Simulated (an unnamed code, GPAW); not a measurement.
# Optical response of a layer of TePtSe (model structure), part 2 of 2

Wanted: the polarisability per area and the absorbance of a TePtSe (model structure) sheet. The structure is a model built here, which may or may not match a known phase. The cell is first relaxed with the unnamed code.

GPAW 26.7.0; DFT, RPBE, plane-wave PAW (GPAW data sets), scalar-relativistic, RPA, optical limit.

So far: The structure; Relaxation.

### 3. Ground state

First the ground state: is it a metal or has it a gap?

This step: DFT, RPBE, plane-wave PAW (GPAW data sets), scalar-relativistic, ground state (GPAW 26.7.0).

The cell differs from the one that the last finished run ended in (c 28.981 → 18.519 Å).

gs.py reads:

```python
from ase import Atoms
from ase.dft.bandgap import bandgap
from gpaw import GPAW, PW, FermiDirac

atoms = Atoms(['Pt', 'Te', 'Se'],
              cell=[[3.926247934294, -0.000000002922, 0.000000000000],
                    [-1.963123964616, 3.400230454116, 0.000000000000],
                    [0.000000000000, 0.000000000000, 18.519151030000]],
              scaled_positions=[[0.333333333333, 0.666666666667, 0.503063493600],
                                [0.666666666667, 0.333333333333, 0.427220311800],
                                [0.000000000000, 0.000000000000, 0.572779688200]],
              pbc=[True, True, False])
atoms.calc = GPAW(mode=PW(500), xc='RPBE', kpts={'size': (7, 7, 1), 'gamma': True},
                  occupations=FermiDirac(0.05), maxiter=150, txt='gs.txt')
print('energy (eV)', atoms.get_potential_energy())
print('Fermi level (eV)', atoms.calc.get_fermi_level())
print('valence electrons', atoms.calc.get_number_of_electrons())
print('gap (eV)', bandgap(atoms.calc, output=None)[0])
print('direct gap (eV)', bandgap(atoms.calc, direct=True, output=None)[0])
atoms.calc.write('gs.gpw')
```

Command:

```console
OMP_NUM_THREADS=1 python gs.py
```

Numbers of over 12 decimals in the logs are rounded to 6 here.

The log of the run:

```text
__  _  _
 | _ |_)|_||  |
 |__||  | ||/\| - 26.7.0

Versions:
  Python: 3.12.14
  ASE:    3.29.0
  Numpy:  2.5.5
  Scipy:  1.18.1
  Libxc:  7.0.0

Input parameters:
  mode=PW(ecut=500.0),
  kpts=MonkhorstPack(size=(7, 7, 1), gamma=True),
  maxiter=150,
  occupations=Occupations(name='fermi-dirac', width=0.05, fixmagmom=False),
  xc=XC(name='RPBE')

Diagonalizing LCAO Hamiltonian
Converting LCAO to pw mode

       SePt

             Te

Atoms  # Å, Bohr magnetons
|   | symbol |        x |        y |         z |    initial magnetic moments |
| 0 |     Pt | 0.000000 | 2.266820 |  9.316309 | ( 0.0000,  0.0000,  0.0000) |
| 1 |     Te | 1.963124 | 1.133410 |  7.911757 | ( 0.0000,  0.0000,  0.0000) |
| 2 |     Se | 0.000000 | 0.000000 | 10.607394 | ( 0.0000,  0.0000,  0.0000) |

Unit cell  # Å
| periodic |         x |         y |         z |   lengths |     angles |
|      yes |  3.926248 | -0.000000 |  0.000000 |  3.926248 |  90.000000 |
|      yes | -1.963124 |  3.400230 |  0.000000 |  3.926248 |  90.000000 |
|       no |  0.000000 |  0.000000 | 18.519151 | 18.519151 | 120.000000 |

Number of symmetries: 6
Symmetry operations  # r_c * U_cc + t_c -> r_c
|   | kind |            matrix            |
| 0 |  σ   |  1, 1, 0,  0,-1, 0,  0, 0, 1 |
| 1 |  E   |  1, 0, 0,  0, 1, 0,  0, 0, 1 |
| 2 |  C3  |  0, 1, 0, -1,-1, 0,  0, 0, 1 |
| 3 |  σ   |  0,-1, 0, -1, 0, 0,  0, 0, 1 |
| 4 |  σ   | -1, 0, 0,  1, 1, 0,  0, 0, 1 |
| 5 |  C3  | -1,-1, 0,  1, 0, 0,  0, 0, 1 |

BZ-sampling:
  Number of BZ points: 49
  Number of IBZ points: 8

  Monkhorst-Pack size: [7, 7, 1]
  Monkhorst-Pack shift: [0, 0, 0]

K-points  # in reciprocal-cell coordinates
|   |                                coordinates |     weight |
| 0 | (  0.00000000,   0.00000000,   0.00000000) | 0.02040816 |
| 1 | (  0.14285714,   0.00000000,   0.00000000) | 0.12244898 |
| 2 | (  0.28571429,  -0.14285714,   0.00000000) | 0.12244898 |
| 3 | (  0.28571429,   0.00000000,   0.00000000) | 0.12244898 |
| 4 | (  0.42857143,  -0.14285714,   0.00000000) | 0.24489796 |
| 5 | (  0.42857143,   0.00000000,   0.00000000) | 0.12244898 |
| 6 | (  0.42857143,   0.28571429,   0.00000000) | 0.12244898 |
| 7 | (  0.42857143,   0.42857143,   0.00000000) | 0.12244898 |

Plane wave coefficients: 6305
Cutoff: 500.0 eV

Spin-components: 1 (collinear spins)
Bands:           20
Projectors:      16
Spin-degeneracy: 2
Datatype:        complex128

Parallelization:
  kpt:    1
  domain: 1
  band:   1

Density:
  Valence electrons: 28.0
  Components: 1
  Grid points: [21 21 96]
  Charge: 0.0  # |e|

Potential:
  Grid points: [21 21 96]

species:
  Pt:
    name:    Platinum
    id:
    Z:       78.0
    valence: 16
    core:    62
    charge:  0.0  # [|e|]
    compensation charges:
      type: gauss
      rc: 0.41  # [Å]
      lmax: 2
    cutoffs:
      filter: 2.26  # [Å]
      core: 2.26  # [Å]
    projectors
    | kind |    occ | energy [eV] | rcut [Å] |
    |   6s |  1.000 |      -5.516 |    1.307 |
    |   5p |  6.000 |     -55.971 |    1.371 |
    |   6p |  0.000 |      -0.856 |    1.371 |
    |   5d |  9.000 |      -6.087 |    1.307 |
    |    s |        |      21.695 |    1.307 |
    |    d |        |      21.125 |    1.307 |

    Using partial waves for Pt as LCAO basis

  Te:
    name:    Tellurium
    id:
    Z:       52.0
    valence: 6
    core:    46
    charge:  0.0  # [|e|]
    compensation charges:
      type: gauss
      rc: 0.36  # [Å]
      lmax: 2
    cutoffs:
      filter: 2.09  # [Å]
      core: 3.17  # [Å]
    projectors
    | kind |    occ | energy [eV] | rcut [Å] |
    |   5s |  2.000 |     -15.026 |    1.180 |
    |   5p |  4.000 |      -5.917 |    1.196 |
    |    s |        |      12.185 |    1.180 |
    |    p |        |      21.294 |    1.196 |
    |    d |        |       0.000 |    1.238 |

    Using partial waves for Te as LCAO basis

  Se:
    name:    Selenium
    id:
    Z:       34.0
    valence: 6
    core:    28
    charge:  0.0  # [|e|]
    compensation charges:
      type: gauss
      rc: 0.27  # [Å]
      lmax: 2
    cutoffs:
      filter: 1.77  # [Å]
      core: 2.67  # [Å]
    projectors
    | kind |    occ | energy [eV] | rcut [Å] |
    |   4s |  2.000 |     -17.221 |    0.847 |
    |   4p |  4.000 |      -6.481 |    1.005 |
    |    s |        |       9.991 |    0.847 |
    |    p |        |      20.730 |    1.005 |
    |    d |        |       0.000 |    0.847 |

    Using partial waves for Se as LCAO basis

Reference energy: -751299.521184  # eV

eigensolver:
  PPCG
  Converge bands: occupied
  niter=2

density mixing:
  MSR1-Mixer
  Pratt-step length: 0.05
  Maximum mixing coefficient: 0.75
  Old densities: 10
  SVD Regularization: 0.005
  Good broyden scale: 1.0
  Trust region scale: 1.0
  Backstep threshold: 4.0
  History deletion threshold: 6.0
  Fourier metric: weight=20.0, sigma=0.015

occupation numbers:
  Fermi-Dirac:
    width: 0.0500  # eV

poisson solver:
  ecut: 4000.0  # eV

xc functional:
  name: RPBE with 2 nearest neighbor stencil

convergence criteria:
- Maximum [total energy] change in last 3 cyles: 0.0005 eV / valence electron
- Maximum integral of absolute [dens]ity change: 0.0001 electrons / valence electron
- Maximum integral of absolute [eigenst]ate change: 4e-08 eV^2 / valence electron
maximum number of iterations: 150

SCF iterations
|iter     |      energy | eigst |  dens |
|iter:   1||  -13.730416 | +0.21 |       |
|iter:   2||  -13.443805 | -1.43 | -1.10 |
|iter:   3||  -13.016020 | -1.38 | -1.16 |
|iter:   4||  -13.057012 | -2.02 | -1.52 |
|iter:   5||  -13.006608 | -1.99 | -1.62 |
|iter:   6||  -12.983505 | -2.64 | -1.82 |
|iter:   7||  -12.983776 | -3.61 | -2.57 |
|iter:   8||  -12.983952c| -4.06 | -3.03 |
|iter:   9||  -12.983967c| -4.63 | -3.71 |
|iter:  10||  -12.983969c| -5.04 | -4.31c|
|iter:  11||  -12.983970c| -5.49 | -4.70c|
|iter:  12||  -12.983970c| -5.88 | -5.17c|
|iter:  13||  -12.983970c| -6.36 | -5.77c|
|iter:  14||  -12.983970c| -6.77 | -6.21c|
|iter:  15||  -12.983970c| -7.23 | -6.44c|
|iter:  16||  -12.983970c| -7.56c| -6.78c|

Converged in 16 steps
Energy contributions relative to reference atoms: (reference = -751299.521184)

Energy contributions:
  Kinetic:          -3.373610
  Coulomb:          -0.116631
  Zero:             -0.376514
  External:          0.000000
  Xc:               -9.117213
  Entropy:          -0.000006
  Spinorbit:         0.000000
  ----------------------------
  Free energy:     -12.983973
  Extrapolated:    -12.983970

dipole moment: (-6.378173, -12.981302, -0.082046)  # |e|*Ang

Fermi level: -1.151
Eigenvalues  # (at kpt = [0.000, 0.000, 0.000])
| band index |      eig [eV] | occ [0-2] |
|          0 |       -54.498 |     2.000 |
|        ... |               |           |
|          6 |        -6.518 |     2.000 |
|          7 |        -6.494 |     2.000 |
|          8 |        -4.619 |     2.000 |
|          9 |        -4.619 |     2.000 |
|         10 |        -3.235 |     2.000 |
|         11 |        -2.152 |     2.000 |
|         12 |        -1.695 |     2.000 |
|         13 |        -1.695 |     2.000 |
|         14 |         0.909 |     0.000 |
|         15 |         0.909 |     0.000 |
|         16 |         2.213 |     0.000 |
|         17 |         3.166 |     0.000 |
|         18 |         3.294 |     0.000 |
|         19 |         3.718 |     0.000 |

Gap: 1.099 eV
Transition (v -> c):
  (s=0, k=0, n=13, [0.00, 0.00, 0.00]) -> (s=0, k=6, n=14, [0.43, 0.29, 0.00])
Direct/indirect transitions are different
Direct gap: 1.410 eV
Transition at: (s=0, k=2, n=13, [0.29, -0.14, 0.00])
vacuum-level: 3.515  # V

--- standard output ---
energy (eV) -12.983970
Fermi level (eV) -1.151381
valence electrons 28.0
gap (eV) 1.099037
direct gap (eV) 1.409502
```

This step gave:

| Quantity | Value |
| --- | --- |
| energy | -12.98 eV |
| Fermi energy | -1.151 eV |
| gap on the k-mesh | 1.099 eV |
| direct gap on the mesh | 1.410 eV |
| electrons | 28 |

There is a gap, 1.10 eV on this mesh (points off the mesh can give less), so no carriers' term is needed.

### 4. Bands for the response

At the fixed density, many empty bands are solved on the mesh of the response, since the spectrum sums over them.

This step: DFT, RPBE, plane-wave PAW (GPAW data sets), scalar-relativistic, bands at fixed density (GPAW 26.7.0).

nscf.py reads:

```python
from ase.dft.bandgap import bandgap
from gpaw import GPAW, FermiDirac

calc = GPAW('gs.gpw').fixed_density(kpts={'size': (24, 24, 1), 'gamma': True}, nbands=60, convergence={'bands': 54},
                                    occupations=FermiDirac(0.001), txt='nscf.txt')
print('gap (eV)', bandgap(calc, output=None)[0])
print('direct gap (eV)', bandgap(calc, direct=True, output=None)[0])
print('top band over the Fermi level (eV)', min(calc.get_eigenvalues(kpt=k)[53] for k in range(len(calc.get_ibz_k_points()))) - calc.get_fermi_level())
calc.write('full.gpw', mode='all')
```

Command:

```console
OMP_NUM_THREADS=1 python nscf.py
```

The log of the run:

```text
Diagonalizing LCAO Hamiltonian
Converting LCAO to pw mode
convergence criteria:
- Maximum integral of absolute [eigenst]ate change: 4e-08 eV^2 / valence electron
maximum number of iterations: 150

SCF iterations
|iter     |      energy | eigst |  dens |
|iter:   1||             | +3.56 |       |
|iter:   2||             | +2.12 |       |
|iter:   3||             | +1.15 |       |
|iter:   4||             | -0.03 |       |
|iter:   5||             | -1.04 |       |
|iter:   6||             | -1.89 |       |
|iter:   7||             | -2.64 |       |
|iter:   8||             | -3.39 |       |
|iter:   9||             | -4.08 |       |
|iter:  10||             | -4.79 |       |
|iter:  11||             | -5.43 |       |
|iter:  12||             | -6.09 |       |
|iter:  13||             | -6.67 |       |
|iter:  14||             | -7.21 |       |
|iter:  15||             | -7.57c|       |
SCF steps: 15
  __  _  _
 | _ |_)|_||  |
 |__||  | ||/\| - 26.7.0

Versions:
  Python: 3.12.14
  ASE:    3.29.0
  Numpy:  2.5.5
  Scipy:  1.18.1
  Libxc:  7.0.0

Input parameters:
  mode=PW(ecut=500.0),
  convergence={'bands': 54},
  gpts=array([21, 21, 96]),
  kpts=MonkhorstPack(size=(24, 24, 1), gamma=True),
  maxiter=150,
  nbands=60,
  occupations=Occupations(name='fermi-dirac', width=0.001, fixmagmom=False),
  parallel={},
  xc=XC(name='RPBE')

--- standard output ---
gap (eV) 1.060069
direct gap (eV) 1.162905
top band over the Fermi level (eV) 17.315487
```

Numbers from this step:

| Quantity | Value |
| --- | --- |
| gap on the k-mesh | 1.060 eV |
| direct gap on the mesh | 1.163 eV |

### 5. Dielectric function, RPA

Transitions between filled and empty bands, summed over the zone, give the optical response, so mesh, band count and broadening shape it.

The induced potential is part of this response.

This step: DFT, RPBE, plane-wave PAW (GPAW data sets), scalar-relativistic, RPA, optical limit (GPAW 26.7.0).

df.py reads:

```python
from gpaw.response.df import DielectricFunction

df = DielectricFunction('full.gpw', frequencies={'type': 'nonlinear', 'domega0': 0.03, 'omega2': 8},
                        ecut=50,
                        eta=0.05,
                        nbands=54,
                        truncation='2D',
                        txt='df.txt')
for direction in ['x', 'z']:
    df.get_polarizability(xc='RPA', direction=direction, filename=f'df_{direction}.csv')
```

Command:

```console
OMP_NUM_THREADS=1 python df.py
```

The log of the run:

```text
Using integrator: PointIntegrator
NonLinearFrequencyDescriptor(from 0.000 to 73.623 eV, 511 points)
Nonperiodic BCs:  [False False  True]
Using integrator: PointIntegrator
NonLinearFrequencyDescriptor(from 0.000 to 73.623 eV, 511 points)
Nonperiodic BCs:  [False False  True]

Calculating chi0 body with:
    Ground state adapter containing:
    Number of spins: 1
    Number of kpoints: 576
    Number of irreducible kpoints: 61
    Number of completely occupied states: 14
    Number of partially occupied states: 14

    Linear response parametrization:
    q_c: [0.0, 0.0, 0.0]
    Number of frequency points: 511
    Planewave cutoff: 50.0
    Number of bands: 54
    Number of planewaves: 201
    Broadening (eta): 0.05

Integrating chi0 body.

Symmetries of q_c:
    Direct symmetries (Uq -> q): 6
    Indirect symmetries (TUq -> q): 6
In total 12 allowed symmetries.

61 groups of equivalent kpoints. 89.409722% reduction.

Integral kind: spectral function

Calculating chi0 optical extensions with:
    Ground state adapter containing:
    Number of spins: 1
    Number of kpoints: 576
    Number of irreducible kpoints: 61
    Number of completely occupied states: 14
    Number of partially occupied states: 14

    Linear response parametrization:
    Number of frequency points: 511
    Planewave cutoff: 50.0
    Number of bands: 54
    Number of planewaves: 201
    Broadening (eta): 0.05
Integrating chi0 head and wings.

Symmetries of q_c:
    Direct symmetries (Uq -> q): 6
    Indirect symmetries (TUq -> q): 6
In total 12 allowed symmetries.

61 groups of equivalent kpoints. 89.409722% reduction.

Integral kind: spectral function wings
```

Read-outs, printed or worked out from the files:

| Property | Result |
| --- | --- |
| static polarisability along x | 8.608 Å |

Some rows of df_x.csv (energy; Re and Im without local fields; Re and Im with them):

```text
0.000000, 9.893489, 0.000000, 8.607626, 0.000000
0.460735, 10.577673, 0.165553, 9.176012, 0.137409
0.943989, 14.488615, 0.962964, 12.411455, 0.794520
1.451455, 12.155223, 15.221007, 10.445469, 12.279542
1.984998, -1.486548, 10.540242, -0.671929, 9.176734
2.546682, 0.117969, 9.842056, 1.703442, 8.102681
3.138794, -0.402122, 5.972380, 0.696469, 5.294726
3.763875, -0.910700, 2.410475, -0.837210, 2.585143
4.424758, 0.418180, 1.990981, 0.387284, 2.010237
5.124608, 2.145479, 2.974028, 1.904523, 2.573953
5.866977, -2.007365, 4.560582, -1.405197, 4.972965
6.655862, -2.729706, 2.057659, -2.973218, 2.446634
7.495775, -1.249315, 1.232791, -1.428508, 1.182652
8.391833, -0.389498, 0.973102, -0.622303, 0.803425
9.349861, -0.577615, 1.458993, -0.600893, 1.141583
10.376517, -0.489360, 1.506389, -0.420583, 1.136502
11.479449, -1.058011, 1.209569, -0.844667, 1.078992
12.667487, -1.019308, 0.890399, -0.774212, 0.771843
13.950874, -0.912408, 0.615806, -0.692696, 0.644541
15.341572, -0.770371, 0.412999, -0.604665, 0.526419
16.853625, -0.650346, 0.309939, -0.550878, 0.357903
```

The absorbance of the free sheet, E ∥ x has structure finer than the step of the table below, so its rows give means over 1 eV, whole bins alone (the curve runs from 0 to 17.3 eV). Peaks (eV: height): 1.7: 12.7, 2.6: 12.5, 3.4: 11.3, 5.7: 19.2, 6.4: 14.6, 11.0: 9.39.

Sum at mesh points, not converged in k; values under the direct gap are tails of Lorentzian lines. Absorbance of the free sheet, E ∥ x against photon energy; means over each step:

| photon energy (eV) | absorbance of the free sheet, E ∥ x (%) |
| --- | --- |
| 1 | 3.28 |
| 2 | 9.88 |
| 3 | 10.1 |
| 4 | 6.37 |
| 5 | 8.53 |
| 6 | 14.9 |
| 7 | 6.71 |
| 8 | 4.31 |
| 9 | 5.62 |
| 10 | 6.35 |
| 11 | 7.80 |
| 12 | 6.32 |
| 13 | 5.36 |
| 14 | 4.91 |
| 15 | 4.69 |
| 16 | 4.15 |

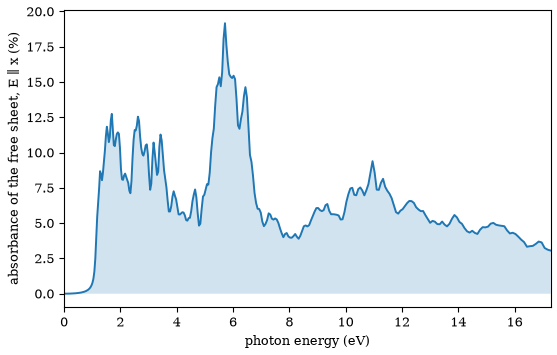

Absorbance of the free sheet, E ∥ x against photon energy.

The Im polarisability per area has structure finer than the step of the table below, so its rows give means over 1 eV, whole bins alone (the curve runs from 0 to 17.3 eV). Peaks (eV: height): E ∥ x 1.5: 13.9, 2.6: 8.63, 3.2: 5.95, 5.7: 6.61; E ∥ z 11.9: 0.355, 12.9: 0.294, 16.7: 0.497.

Sum at mesh points, not converged in k; values under the direct gap are tails of Lorentzian lines. The Im polarisability per area by photon energy; means over each step:

| photon energy (eV) | E ∥ x (Å) | E ∥ z (Å) |
| --- | --- | --- |
| 1 | 4.35 | 0.00202 |
| 2 | 9.04 | 0.0318 |
| 3 | 6.04 | 0.0311 |
| 4 | 2.72 | 0.0479 |
| 5 | 2.93 | 0.0863 |
| 6 | 4.69 | 0.111 |
| 7 | 1.66 | 0.118 |
| 8 | 0.889 | 0.144 |
| 9 | 1.04 | 0.146 |
| 10 | 1.07 | 0.183 |
| 11 | 1.21 | 0.194 |
| 12 | 0.885 | 0.277 |
| 13 | 0.687 | 0.261 |
| 14 | 0.582 | 0.236 |
| 15 | 0.516 | 0.288 |
| 16 | 0.427 | 0.417 |

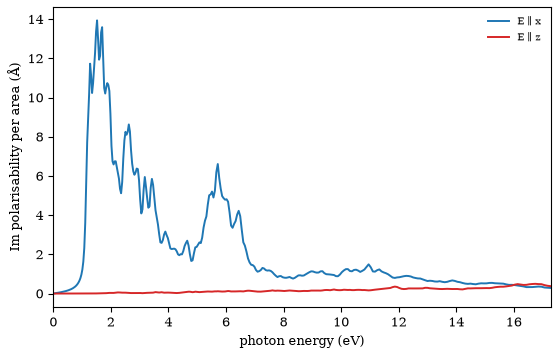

Im polarisability per area, plotted against photon energy.

### 6. Results

| Property | Result |
| --- | --- |
| static polarisability along x | 8.61 Å |

In words: At this level (RPBE, RPA) the TePtSe sheet has a static in-plane polarisability of 8.61 Å and absorbs 8.0 % of green light at normal incidence. On the mesh the gap is 1.06 eV and the least direct gap 1.16 eV, so on this mesh the band edges lie at different points. Excitons and phonon-assisted transitions are missing; RPBE gaps are as a rule too small, which pulls the onset down and the polarisability up. Spin-orbit coupling is left out although heavy atoms are present. The curves end at 17 eV, about where the summed bands run out. GPAW gives the polarisability directly, with the Coulomb interaction cut off across the sheet. In this version of GPAW the matrix elements of the optical limit are incomplete, which can lower ε − 1 by up to a tenth where first-row anions or d states rule, and shift it by more in d metals. The sum runs over mesh points 0.08 Å⁻¹ apart with no interpolation, so peaks are partly noise of the mesh; over so small a direct gap single mesh points weigh heavily, so ε∞, n and their changes from run to run can be far off.

[Machine, clock and banner lines and Python warnings are left out of the logs.]

[Logs are printed without paths, hosts, clocks, repeated set-up lines and the standing remarks that a program may print on its own settings, such as how far it seeks lower states.]

[Hosts, paths, dates, database ids (printed as entryN), source tags and the programs' standing remarks are cut or masked in the printed files.]
